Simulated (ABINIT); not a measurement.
Related calculations, starting from Mg2Si (Fm-3m).

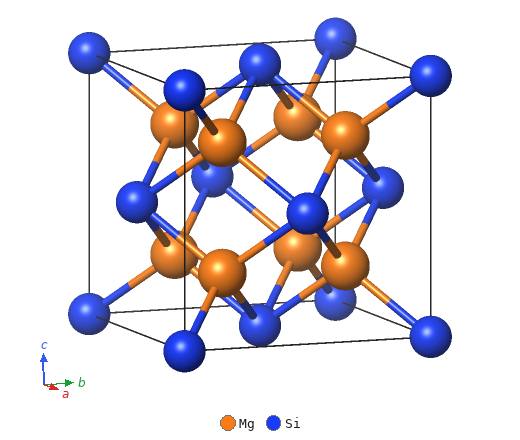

The structure (magnesium orange, silicon blue). Some periodic images of atoms are drawn too.

It takes space group Fm-3m (No. 225, cubic). Conventional cell: a = 6.350 Å, b = 6.350 Å, c = 6.350 Å, α = 90.00°, β = 90.00°, γ = 90.00°. Nearest to Mg lie 4 Si at 2.75 Å. Si has 8 Mg at 2.75 Å nearest. Farther neighbours are not listed.

```
Mg Si
1.0
     0.00000    3.17500    3.17500
     3.17500    0.00000    3.17500
     3.17500    3.17500    0.00000
Mg Si
2 1
Direct
  0.25000 0.25000 0.25000
  0.75000 0.75000 0.75000
  0.00000 0.00000 0.00000
```

The cell and positions come from the Crystallography Open Database and are kept as given unless a step says otherwise.

G0W0 on PBE (4×4×4 mesh, Godby-Needs plasmon pole), bands and screening cutoff raised together. Program: ABINIT 10.8.3.

```tsv
run	1000 / bands	G0W0 gap (eV)
813 bands, screening to 390.5 eV	1.23	0.679
363 bands, screening to 225.3 eV	2.755	0.664
242 bands, screening to 170.3 eV	4.132	0.648
157 bands, screening to 125.2 eV	6.369	0.613
```

Q: Fit the values against 1000 / bands by a straight line and predict the withheld run, 552 bands, screening to 300.4 eV (1000 / bands = 1.812). How good is the prediction?

Least squares: the means are x = 3.622 and y = 0.651 eV; Σ(x − x̄)(y − ȳ) = -0.1842 and Σ(x − x̄)² = 14.28, so the slope is -0.0129.

G0W0: 0.698 −0.01290 x eV, with an r.m.s. residual of 0.003 eV. It predicts 0.674 eV; the run gave 0.673 eV, a miss of −0.001 eV, 2 % of the range of the series. The prediction is good.

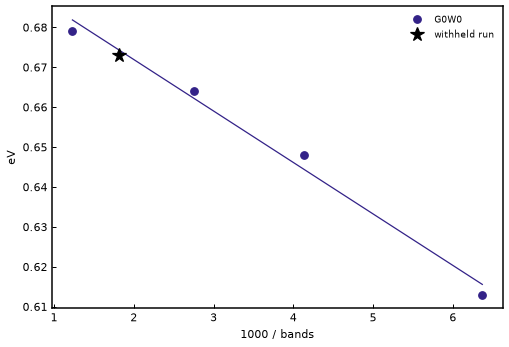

The fit and the withheld run.

The intercept estimates the gap at the basis limit on this mesh.

Limits: not at the basis limit; mesh may overstate the screening; coarse k mesh.

Wall times in the study that this comes from, which may hold more runs than are used here (ABINIT, PBE, Mg2Si, 3 atoms, cutoff 38 Ha), all on 4 MPI ranks of Arm Neoverse V1, shared host:

| run | k-mesh | bands | screening cutoff | frequencies | wall time |
| --- | --- | --- | --- | --- | --- |
| SCF | 6×6×6 | – | – | – | 11 s |
| states at fixed density | 4×4×4 | 1182 | – | – | 2.8 min |
| screening | 4×4×4 | 157 | 4.6 Ha | plasmon pole | 41 s |
| G0W0 self-energy | 4×4×4 | 157 | 4.6 Ha | plasmon pole | 16 s |
| screening | 4×4×4 | 242 | 6.3 Ha | plasmon pole | 2.1 min |
| G0W0 self-energy | 4×4×4 | 242 | 6.3 Ha | plasmon pole | 61 s |
| screening | 4×4×4 | 363 | 8.3 Ha | plasmon pole | 4.7 min |
| G0W0 self-energy | 4×4×4 | 363 | 8.3 Ha | plasmon pole | 3.5 min |
| screening | 4×4×4 | 552 | 11 Ha | plasmon pole | 12 min |
| G0W0 self-energy | 4×4×4 | 552 | 11 Ha | plasmon pole | 10 min |
| screening | 4×4×4 | 813 | 14.3 Ha | plasmon pole | 33 min |
| G0W0 self-energy | 4×4×4 | 813 | 14.3 Ha | plasmon pole | 34 min |

Each time is that of one step. Some steps read the files of earlier runs, which need not all be listed here.

[Paths, hosts, dates, memory and timing lines, banners, echoed tables and standing remarks are left out of the program output.]

[Logs are printed without paths, hosts, clocks, repeated set-up lines and the standing remarks that a program may print on its own settings, such as how far it seeks lower states.]

[Runs of the session that timed out or met a known fault of the program may be left out.]

[Hosts, paths, dates, database ids (printed as entryN), source tags and the programs' standing remarks are cut or masked in the printed files.]

[G0W0 gaps are taken among the corrected bands and points alone; a level outside them can change the order at an edge.]

[Where the unnamed code stands beside ABINIT at settings called matched, ABINIT's density can come from a denser mesh and the files from another edition; pairs whose starting gaps differed by over 0.03 eV were left out, so agreement reads better than it is.]
